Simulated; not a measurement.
# SiC (P6_3mc): V_C (site 1), q = +2

How does the lattice of SiC (P6_3mc) respond to V_C (site 1) at charge +2, and which states lie at the filling edge? The model is a cell of 108 host atoms with 1 C taken out.

Program: an electronic-structure code. Level of theory: plane-wave PAW DFT, r2SCAN; relaxation and single points of a defect supercell at fixed charge in a uniform background. Results are calculated unless marked as measured.

### 1. Starting point

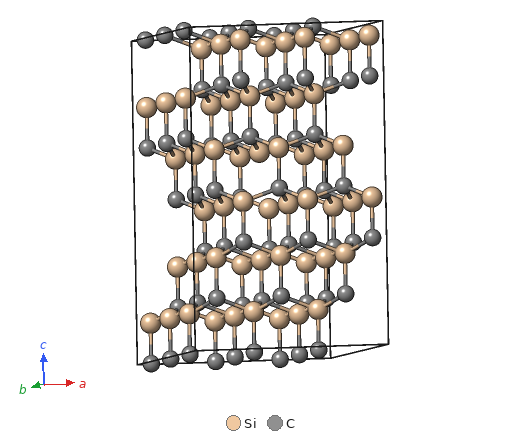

The cell as given, slightly off an axis (silicon light orange, carbon grey). Bonds to atoms that aren't drawn are left out. Some periodic images of atoms are drawn too.

The cell holds 107 atoms: 54 Si and 53 C. Cell: a = 9.513 Å, b = 9.513 Å, c = 15.561 Å, α = 90.0°, β = 90.0°, γ = 120.0°. It derives from SiC (space group P6_3mc). Nearest the centre at fractional (0.556, 0.444, 0.542): Si88 at 1.94 Å, Si53 at 1.94 Å, Si100 at 1.94 Å, Si51 at 1.94 Å, C47 at 3.17 Å, C94 at 3.17 Å, C106 at 3.17 Å, C11 at 3.17 Å. The cell carries charge +2.

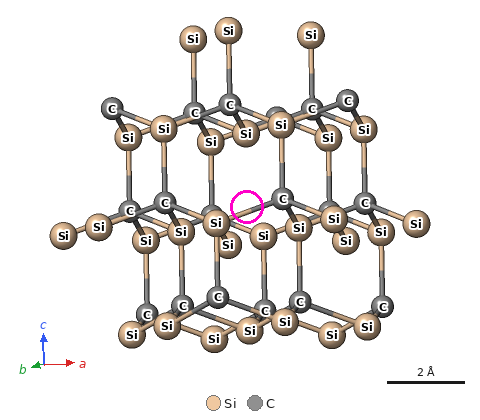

The atoms within 5 Å of the centre. A ring marks the centre wherever it is empty.

Known beforehand: the electronic dielectric constant, (7.09, 7.09, 7.35), and the static one, (10.43, 10.43, 10.95), computed on the host (DFPT, PBEsol, on the r2SCAN cell), and a cell off the functional's own equilibrium shifts the ionic part.

The relaxed host is scaled by +3.0 % along all axes; the dielectric constants are those of the unstrained host.

The cell's shortest repeat is 9.5 Å.

### 2. Relaxation, r2SCAN

Random displacements of about 0.05 Å break the site symmetry at the start, so that the relaxation can reach a distorted minimum if there is one. Forces are taken at one point at (¼, ¼, ¼). The cell holds 2 electrons fewer than the neutral one, with a uniform background that keeps it neutral on the whole.

File qp2.relax/input.yaml:

```yaml
crystal:
  lattice:
    - [9.51307478, 0.0, 0.0]
    - [-4.75653739, 8.23856442, 0.0]
    - [0.0, 0.0, 15.56110033]
  atoms:
    - { symbol: Si, position: [0.11111111, 0.22222222, 0.8329854] }
    - { symbol: Si, position: [0.22222222, 0.11111111, 0.3329854] }
    - { symbol: Si, position: [0.22222222, 0.11111111, 0.66650102] }
[... 1 atom line left out ...]
    - { symbol: Si, position: [0.0, 0.0, 0.49972248] }
[... 3 atom lines left out ...]
    - { symbol: C, position: [0.11111111, 0.22222222, 0.70799668] }
[... 1 atom line left out ...]
    - { symbol: C, position: [0.22222222, 0.11111111, 0.54152848] }
[... 2 atom lines left out ...]
    - { symbol: Si, position: [0.22222222, 0.44444444, 0.3329854] }
    - { symbol: Si, position: [0.22222222, 0.44444444, 0.66650102] }
[... 1 atom line left out ...]
    - { symbol: Si, position: [0.0, 0.33333333, 0.49972248] }
[... 5 atom lines left out ...]
    - { symbol: C, position: [0.22222222, 0.44444444, 0.54152848] }
[... 5 atom lines left out ...]
    - { symbol: Si, position: [0.0, 0.66666667, 0.49972248] }
[... 2 atom lines left out ...]
    - { symbol: C, position: [0.0, 0.66666667, 0.37436694] }
[... 4 atom lines left out ...]
    - { symbol: Si, position: [0.44444444, 0.22222222, 0.8329854] }
    - { symbol: Si, position: [0.55555556, 0.11111111, 0.3329854] }
    - { symbol: Si, position: [0.55555556, 0.11111111, 0.66650102] }
[... 1 atom line left out ...]
    - { symbol: Si, position: [0.33333333, 0.0, 0.49972248] }
[... 2 atom lines left out ...]
    - { symbol: C, position: [0.33333333, 0.0, 0.37436694] }
    - { symbol: C, position: [0.44444444, 0.22222222, 0.70799668] }
[... 1 atom line left out ...]
    - { symbol: C, position: [0.55555556, 0.11111111, 0.54152848] }
[... 1 atom line left out ...]
    - { symbol: Si, position: [0.44444444, 0.55555556, 0.8329854] }
    - { symbol: Si, position: [0.55555556, 0.44444444, 0.3329854] }
    - { symbol: Si, position: [0.55555556, 0.44444444, 0.66650102] }
[... 1 atom line left out ...]
    - { symbol: Si, position: [0.33333333, 0.33333333, 0.49972248] }
[... 2 atom lines left out ...]
    - { symbol: C, position: [0.33333333, 0.33333333, 0.37436694] }
    - { symbol: C, position: [0.44444444, 0.55555556, 0.70799668] }
    - { symbol: C, position: [0.55555556, 0.44444444, 0.20799668] }
[... 2 atom lines left out ...]
    - { symbol: Si, position: [0.55555556, 0.77777778, 0.3329854] }
    - { symbol: Si, position: [0.55555556, 0.77777778, 0.66650102] }
[... 1 atom line left out ...]
    - { symbol: Si, position: [0.33333333, 0.66666667, 0.49972248] }
[... 2 atom lines left out ...]
    - { symbol: C, position: [0.33333333, 0.66666667, 0.37436694] }
[... 2 atom lines left out ...]
    - { symbol: C, position: [0.55555556, 0.77777778, 0.54152848] }
[... 5 atom lines left out ...]
    - { symbol: Si, position: [0.66666667, 0.0, 0.49972248] }
[... 3 atom lines left out ...]
    - { symbol: C, position: [0.77777778, 0.22222222, 0.70799668] }
[... 3 atom lines left out ...]
    - { symbol: Si, position: [0.77777778, 0.55555556, 0.8329854] }
    - { symbol: Si, position: [0.88888889, 0.44444444, 0.3329854] }
    - { symbol: Si, position: [0.88888889, 0.44444444, 0.66650102] }
[... 1 atom line left out ...]
    - { symbol: Si, position: [0.66666667, 0.33333333, 0.49972248] }
[... 2 atom lines left out ...]
    - { symbol: C, position: [0.66666667, 0.33333333, 0.37436694] }
    - { symbol: C, position: [0.77777778, 0.55555556, 0.70799668] }
[... 1 atom line left out ...]
    - { symbol: C, position: [0.88888889, 0.44444444, 0.54152848] }
[... 2 atom lines left out ...]
    - { symbol: Si, position: [0.88888889, 0.77777778, 0.3329854] }
    - { symbol: Si, position: [0.88888889, 0.77777778, 0.66650102] }
[... 1 atom line left out ...]
    - { symbol: Si, position: [0.66666667, 0.66666667, 0.49972248] }
[... 2 atom lines left out ...]
    - { symbol: C, position: [0.66666667, 0.66666667, 0.37436694] }
    - { symbol: C, position: [0.77777778, 0.88888889, 0.70799668] }
[... 1 atom line left out ...]
    - { symbol: C, position: [0.88888889, 0.77777778, 0.54152848] }
    - { symbol: C, position: [0.77777778, 0.88888889, 0.04152848] }
  host:
    repeats: [3, 3, 1]
    atoms:
      - { symbol: Si, position: [0.33333333, 0.66666667, 0.8329854] }
      - { symbol: Si, position: [0.66666667, 0.33333333, 0.3329854] }
      # ... 10 more atoms of the perfect host
total_charge: 2
basis:
  ecutwfc: 500
  xc_grid: 2
hamiltonian:
  xc: r2scan
  pseudopotentials: { kind: paw, paw: { folder: soft_1 } }
kpoints:
  mp_grid: { grid: [1, 1, 1], shift: [0.25, 0.25, 0.25] }
scf:
  occupations: { method: fixed }
  max_iter: 80
output:
  forces: true
  charged_corrections:
    epsilon: [7.09, 7.09, 7.35]
    static_epsilon: [10.43, 10.43, 10.95]
    defect_position: [0.555556, 0.444444, 0.541528]
relax:
  f_tol: 0.02
  max_steps: 80
  random_displacement: { amplitude: 0.05, seed: 2040 }
checkpoint:
  write: "../qp2.relax.run"
  compress: false
  write_wavefunctions: true
  write_every: 100000
```

On the command line:

```sh
> dft run input.yaml --threads 4 --pin off --max-ram 15073MiB --backend cpu --events-out ev --progress --plain --runs-dir out
```

Numbers of over 12 decimals in the logs are rounded to 6 here.

The program printed:

```text
[... repeated set-up lines and file paths are left out, and long positions are rounded to six places ...]
Engine: dft, aarch64-unknown-linux-gnu
Pseudopotentials: kind: paw
Pseudopotential: Si, paw, valence charge 4, recommended cutoff 500 eV (meta_gga), soft_1/Si.paw
Pseudopotential: C, paw, valence charge 4, recommended cutoff 500 eV (meta_gga), soft_1/C.paw
Functional definition: r2SCAN
  parameter k0 = 0.174
  parameter k1 = 0.065
  parameter a1 = 4.9479
  exchange = r2scan_x(k0 = k0, k1 = k1, a1 = a1)
  correlation = r2scan_c
Crystal: 107 atoms, lattice volume = 1219.587 Å³
Basis set: ecut = 500 eV, 30975 PW (Γ), exchange–correlation on 144×144×240 points (8 copies of the dense FFT grid, shifted against one another)
Bands: 320, of which v1, the nominal top of the filled ones, is band 213 counted from 1 (212 counted from 0)
Symmetry: 1 space group operations
k-points: 1
Non-local potential: Si, projectors of the file, l = 0: 2, l = 1: 2, l = 2: 1
Non-local potential: C, projectors of the file, l = 0: 2, l = 1: 2, l = 2: 1
PAW form: soft (Blöchl's): semilocal exchange-correlation on the pseudo side does not see the compensation charge
PAW frozen core: Si, regenerated for the run's functional (the file was generated under x = pbe(κ = 0.804, μ = 0.219515), c = pbe(β = 0.066725))
PAW frozen core: C, regenerated for the run's functional (the file was generated under x = pbe(κ = 0.804, μ = 0.219515), c = pbe(β = 0.066725))
PAW one-centre angular grid: Si, 302 points (default); XC on 160 Gauss nodes
PAW one-centre angular grid: C, 302 points (default); XC on 219 of its mesh's 2255 points in the sphere
Initial density: superposition of atomic densities (chi_scale 0.1, normalization cell, long waves kept (reshape's long-wave potential 0.13 eV rms))
Initial wavefunctions: pseudopotential atomic-orbital guess
Functional: x = r2scan, c = r2scan; τ floored in thin density (d = 2e-4 eV/Å³)
SCF iter   1: F=—  HF=-47942.326802 eV  |F-HF|=—  |Δ(HF+E_count)|=         —  Δρ=1.18e-1  dr2=2.28e2  dr2_τ=2.24e1  ethr=3.10e-3  ⟨swp⟩=5.0  Hψ=1094  notcnv=0  defer=104
preconditioner: auto → Resta (q_TF=auto, 2.290 Å⁻¹)  ε∞=4.0  [insulator: Δε(μ)=2.965 eV  Ē_g=12.758 eV  n_scr=250 (ndim 8)  ℏωp=21.9 eV  f_vac=0.000  ε∞_Penn≈4.0]
SCF iter   2: F=—  HF=-47886.325352 eV  |F-HF|=—  |Δ(HF+E_count)|=    5.60e1  Δρ=4.33e-2  dr2=2.06e1  dr2_τ=2.80e0  ethr=3.10e-3  ⟨swp⟩=5.0  Hψ=713  notcnv=0  defer=104
SCF iter   3: F=—  HF=-47888.503930 eV  |F-HF|=—  |Δ(HF+E_count)|=    2.18e0  Δρ=1.82e-2  dr2=2.75e0  dr2_τ=8.24e-2  ethr=3.10e-3  ⟨swp⟩=4.0  Hψ=536  notcnv=0  defer=104
SCF iter   4: F=—  HF=-47889.020856 eV  |F-HF|=—  |Δ(HF+E_count)|=   5.17e-1  Δρ=1.69e-3  dr2=4.96e-2  dr2_τ=3.16e-3  ethr=6.46e-4  ⟨swp⟩=3.0  Hψ=437  notcnv=0  defer=104
SCF iter   5: F=—  HF=-47889.021779 eV  |F-HF|=—  |Δ(HF+E_count)|=   9.23e-4  Δρ=5.32e-4  dr2=7.62e-3  dr2_τ=2.35e-4  ethr=1.17e-5  ⟨swp⟩=3.0  Hψ=385  notcnv=0  defer=105
SCF iter   6: F=—  HF=-47889.022356 eV  |F-HF|=—  |Δ(HF+E_count)|=   5.77e-4  Δρ=1.58e-4  dr2=3.52e-4  dr2_τ=2.14e-5  ethr=1.79e-6  ⟨swp⟩=3.0  Hψ=512  notcnv=0  defer=105
SCF iter   7: F=—  HF=-47889.022446 eV  |F-HF|=—  |Δ(HF+E_count)|=   8.96e-5  Δρ=4.98e-5  dr2=5.37e-5  dr2_τ=3.13e-6  ethr=8.25e-8  ⟨swp⟩=3.0  Hψ=434  notcnv=0  defer=105
SCF iter   8: F=-47889.022444 eV  HF=-47889.022444 eV  |F-HF|=7.13e-7  |Δ(HF+E_count)|=   1.46e-6  Δρ=1.18e-5  dr2=2.14e-6  dr2_τ=2.12e-7  ethr=2.35e-9  ⟨swp⟩=4.0  Hψ=940  notcnv=0
SCF 1 converged in 8 iterations: F = -47889.022444 eV  dr2 = 2.14e-6
  greatest PAW one-centre occupation: 0.660 electrons in one spin orbital (limit 2), on the C atom at site 102 (counted from 0), in its partial waves of l = 0
relax step   1: F+E_penalty+E_count = -47889.02244369 eV  Δ(F+E_penalty+E_count) = +0.000e0 eV  max|allowed force component| = 2.899e0 eV/Å  Δτ_max = 0.0000 Å  (8 SCF iters, dr2 threshold 1.00e-5 eV, accepted)
[... the SCF cycles and remarks between the steps are left out from here to the last step ...]
relax step   2: F+E_penalty+E_count = -47892.15163941 eV  Δ(F+E_penalty+E_count) = -3.129e0 eV  max|allowed force component| = 9.738e-1 eV/Å  Δτ_max = 0.1949 Å  (6 SCF iters, dr2 threshold 1.00e-4 eV, accepted)
relax step   3: F+E_penalty+E_count = -47893.02859638 eV  Δ(F+E_penalty+E_count) = -8.770e-1 eV  max|allowed force component| = 2.762e-1 eV/Å  Δτ_max = 0.1091 Å  (6 SCF iters, dr2 threshold 5.93e-5 eV, accepted)
relax step   4: F+E_penalty+E_count = -47893.01216568 eV  Δ(F+E_penalty+E_count) = +1.643e-2 eV  max|allowed force component| = 3.854e-1 eV/Å  Δτ_max = 0.0688 Å  (5 SCF iters, dr2 threshold 6.14e-6 eV, rejected (line search))
relax step   5: F+E_penalty+E_count = -47893.05038320 eV  Δ(F+E_penalty+E_count) = -2.179e-2 eV  max|allowed force component| = 2.732e-2 eV/Å  Δτ_max = 0.0331 Å  (6 SCF iters, accepted)
SCF iter   1: F=—  HF=-47893.050221 eV  |F-HF|=—  |Δ(HF+E_count)|=         —  Δρ=1.50e-4  dr2=2.68e-4  dr2_τ=2.82e-4  ethr=5.21e-7  ⟨swp⟩=4.0  Hψ=609  notcnv=0  defer=105
SCF iter   2: F=—  HF=-47893.050245 eV  |F-HF|=—  |Δ(HF+E_count)|=   2.36e-5  Δρ=8.53e-5  dr2=7.55e-5  dr2_τ=5.61e-7  ethr=6.28e-8  ⟨swp⟩=3.0  Hψ=518  notcnv=0  defer=100
SCF iter   3: F=—  HF=-47893.050600 eV  |F-HF|=—  |Δ(HF+E_count)|=   3.56e-4  Δρ=1.45e-5  dr2=2.08e-6  dr2_τ=1.23e-7  ethr=1.77e-8  ⟨swp⟩=2.0  Hψ=393  notcnv=0  defer=99
SCF iter   4: F=—  HF=-47893.050601 eV  |F-HF|=—  |Δ(HF+E_count)|=   6.36e-7  Δρ=3.84e-6  dr2=1.21e-7  dr2_τ=4.98e-9  ethr=4.88e-10  ⟨swp⟩=2.0  Hψ=424  notcnv=0  defer=99
SCF iter   5: F=-47893.050601 eV  HF=-47893.050601 eV  |F-HF|=8.77e-9  |Δ(HF+E_count)|=   9.10e-8  Δρ=1.01e-6  dr2=1.83e-8  dr2_τ=1.71e-9  ethr=2.35e-11  ⟨swp⟩=4.0  Hψ=910  notcnv=0
SCF 6 converged in 5 iterations: F = -47893.050601 eV  dr2 = 1.83e-8
relax step   6: F+E_penalty+E_count = -47893.05060117 eV  Δ(F+E_penalty+E_count) = -2.180e-4 eV  max|allowed force component| = 1.019e-2 eV/Å  Δτ_max = 0.0040 Å  (5 SCF iters, accepted)
NSCF: frozen V_eff on 1 k-points
the band table was solved once a step of the walk had ended and its energy, with any forces and stress, was formed, with the checks that follow a solve (1718 applications of the Hamiltonian). They found nothing against the state; [...]
iter 1 solved again at ethr=4.34e-12 eV; its pass at ethr=3.10e-3 eV (dr2=1.85e-8 eV) is discarded
SCF iter   1: F=—  HF=-47893.050601 eV  |F-HF|=—  |Δ(HF+E_count)|=         —  Δρ=1.01e-6  dr2=1.83e-8  dr2_τ=1.71e-9  ethr=4.34e-12  ⟨swp⟩=1.0  Hψ=888  notcnv=0
SCF iter   2: F=-47893.050601 eV  HF=-47893.050601 eV  |F-HF|=1.50e-9  |Δ(HF+E_count)|=  7.49e-10  Δρ=4.10e-7  dr2=1.69e-9  dr2_τ=1.89e-10  ethr=4.29e-12  ⟨swp⟩=3.0  Hψ=726  notcnv=0
SCF 7 converged in 2 iterations: F = -47893.050601 eV  dr2 = 1.69e-9
NSCF: frozen V_eff on 1 k-points
the band table was solved once a step of the walk had ended and its energy, with any forces and stress, was formed, with the checks that follow a solve (1027 applications of the Hamiltonian). They found nothing against the state; [...]
SCF converged after 2 iterations
Free energy (F): -47893.050601 eV
Harris-Foulkes:  -47893.050601 eV  (|F-HF|=1.50e-9)
Internal energy: -47893.050601 eV  (E = F + TS)
E sigma→0 (E₀):  -47893.050601 eV
Fermi energy:    7.960878 eV
--- Per-component energies (eV) ---
  E_band       = 950.890402
  E_kinetic    = 6833.709476
  E_local      = -5609.795756  (includes V_loc(G=0)·N_el)
  E_nonlocal   = 2306.140486
  E_hartree    = 1876.199378
  E_xc         = -5320.018585
  E_vxc        = -6144.996208  (∫ρ·V_xc dr)
  E_paw        = -33350.697533  (= ΣΔE_a)
  E_vpaw       = -473.754513  (= ΣTr[D̂ρ^β])
  E_aug_tail   = 0.000811  (compensation charges beyond the density's cutoff)
  E_vtau       = 287.187074  (kinetic-family band-sum trace: ∫τ·v_τ [+ j·A + Jᵃ·Aᵃ] dr)
  E_ewald      = -14623.148476
  E_core_change = -5.440403  (= ΣΔE_core)
  E_smearing   = -0.000000  (= −TS)
  E_closure    = -0.000000  (closes the sum)
  E_deformation_potential = 32.893303  (in the stress; not in F)
  Σ components = -47893.050601   (vs F -47893.050601, Δ=0.00e0)
--- Forces (eV/Å), atoms counted from 1 ---
  atom   1  Si     0.00026760    -0.00030234     0.00032390
  atom   2  Si     0.00145143    -0.00093768    -0.00265460
  [... 8 atoms left out ...]
  atom  11  C     -0.00055270     0.00132039    -0.00010335
  [... 11 atoms left out ...]
  atom  23  C      0.00228393     0.00111341    -0.00034890
  [... 23 atoms left out ...]
  atom  47  C      0.00217254    -0.00405338    -0.00045931
  [... 3 atoms left out ...]
  atom  51  Si     0.00047830    -0.00033358     0.00884673
  [... 1 atom left out ...]
  atom  53  Si    -0.00064717    -0.00299929    -0.00231661
  [... 16 atoms left out ...]
  atom  70  C     -0.00025563    -0.00226829    -0.00040299
  [... 17 atoms left out ...]
  atom  88  Si    -0.01020220     0.00574430     0.00160367
  [... 5 atoms left out ...]
  atom  94  C      0.00456006    -0.00061016    -0.00089997
  [... 5 atoms left out ...]
  atom 100  Si     0.00149810     0.00173905    -0.00251543
  [... 5 atoms left out ...]
  atom 106  C     -0.00054439    -0.00063859     0.00021823
  [... 1 atom left out ...]
  max |Σ_I F_I| component: 8.55e-2 eV/Å
--- Charged-cell corrections in eV (Makov–Payne, q = +2.000 e, ε = [10.430, 10.430, 10.950]) ---
  F (periodic)     = -47893.050601  (uncorrected; the corrections below are reported, never added to it)
  E_corr1          = +0.646690  (monopole, q²α_M/2ε̄L, of the cell on which ε is isotropic)
  F Makov-Payne    = -47892.403911  (F + E_corr1; no measured alignment; for a localised charge, not one spread in a band: unchecked)
  no potential alignment in this run, which stands beside a crystal: run the host's input off dft write-host-input, and read the two finished runs by dft place-levels (neither reads a slab, a wire or a sheet, whose cell leaves a vacuum)
--- Band table (eV) ---
  k-point 0: bands = ["-6.9521", "-6.6347", "-6.5330", "-6.4592", [... 312 left out ...] "16.2523", "16.2580", "16.2939", "16.3272"]
--- Relaxed structure (6 steps of the walk, 5 accepted, 0 SCFs on fresh bases) ---
  F+E_penalty+E_count = -47893.05060117 eV   max|allowed force component| = 1.019e-2 eV/Å
  atoms:
    - { symbol: Si, position: [0.110888, 0.221282, 0.833837] }
    - { symbol: Si, position: [0.220984, 0.108740, 0.331557] }
    [... 8 atoms left out ...]
    - { symbol: C, position: [0.221522, 0.110582, 0.541571] }
    [... 11 atoms left out ...]
    - { symbol: C, position: [0.223346, 0.445464, 0.541985] }
    [... 23 atoms left out ...]
    - { symbol: C, position: [0.554029, 0.110753, 0.541842] }
    [... 3 atoms left out ...]
    - { symbol: Si, position: [0.555890, 0.443732, 0.680989] }
    [... 1 atom left out ...]
    - { symbol: Si, position: [0.311928, 0.322653, 0.494862] }
    [... 16 atoms left out ...]
    - { symbol: C, position: [0.554291, 0.776441, 0.541964] }
    [... 17 atoms left out ...]
    - { symbol: Si, position: [0.674397, 0.325444, 0.495947] }
    [... 5 atoms left out ...]
    - { symbol: C, position: [0.889078, 0.445779, 0.541873] }
    [... 5 atoms left out ...]
    - { symbol: Si, position: [0.676772, 0.687285, 0.494916] }
    [... 5 atoms left out ...]
    - { symbol: C, position: [0.889076, 0.778150, 0.541589] }
    [... 1 atom left out ...]
```

The job ended after 2.7 min (4 threads of Arm Neoverse V2, shared host; peak memory 3.1 GiB).

Relaxation path:

```
step  energy less that of the first step (eV)  largest force component (eV/Å)
   1                                   0.0000                          2.8986
   2                                  -3.1292                          0.9738
   3                                  -4.0062                          0.2762
   4                                  -3.9897                          0.3854
   5                                  -4.0279                          0.0273
   6                                  -4.0282                          0.0102
```

Relaxation step 4 was tried and not accepted.

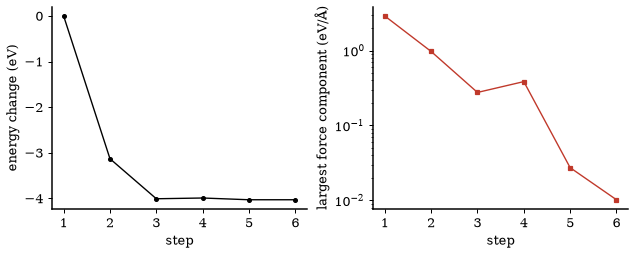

Energy and largest force along the relaxation.

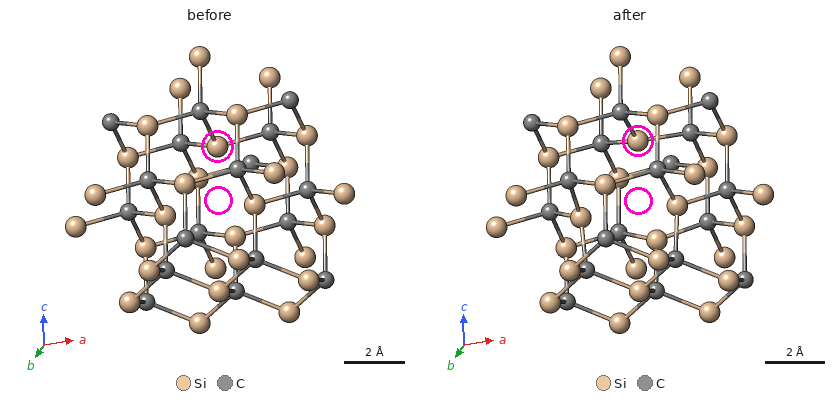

Before and after: the atoms that start within 5 Å of the centre. Si51, which moves most, is ringed if it is among them. A ring with no atom in it marks the empty centre.

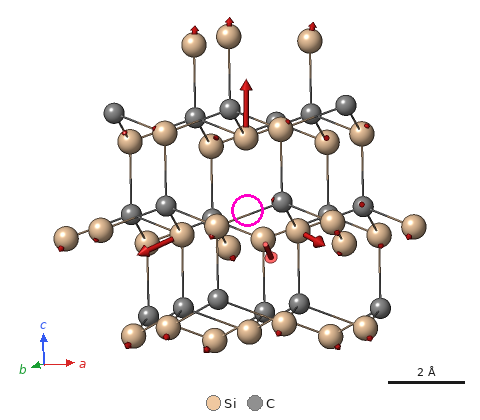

Displacements in the relaxation from the typed sites near the centre, exaggerated, the mean shift taken out; the longest in the cell stands for 0.22 Å. A ring marks the centre wherever it is empty.

The atoms that moved most (Å, from the sites as typed, ahead of the random displacement, the mean shift of all atoms taken out):

```csv
atom,dx,dy,dz,length
Si51,0.006,-0.004,0.224,0.225
Si53,-0.153,-0.086,-0.077,0.192
Si100,-0.002,0.172,-0.076,0.188
Si88,0.111,-0.063,-0.060,0.141
Si49,0.004,-0.002,0.043,0.043
Si37,0.005,-0.007,0.043,0.043
Si84,0.009,0.000,0.042,0.043
Si61,-0.024,0.009,-0.023,0.034
```

The largest force component ends at 0.0102 eV/Å, within the tolerance of 0.02 eV/Å. The energy fell by 4.03 eV, counted from the randomly displaced start.

The atoms nearest to the centre after the run:

| atom | distance (Å) |
| --- | --- |
| Si88 | 2.084 |
| Si100 | 2.128 |
| Si53 | 2.134 |
| Si51 | 2.170 |
| C70 | 3.164 |
| C23 | 3.165 |
| C94 | 3.166 |
| C47 | 3.167 |
| C57 | 3.173 |
| C106 | 3.174 |
| C11 | 3.177 |
| C92 | 3.178 |
| C45 | 3.180 |
| C91 | 3.181 |
| C103 | 3.188 |
| C56 | 3.190 |

(Part 1 of 2 ends here.)

[Logs are printed without paths, hosts, clocks, repeated set-up lines and the standing remarks that a program may print on its own settings, such as how far it seeks lower states.]

[Hosts, paths, dates, database ids (printed as entryN), source tags and the programs' standing remarks are cut or masked in the printed files.]

[A defect's name tells the site on which it was built; relaxed atoms can leave that site.]

[For some hosts the program warned that the k-mesh of the response run may be too coarse for force constants and the static dielectric constant; such warnings are not shown here.]
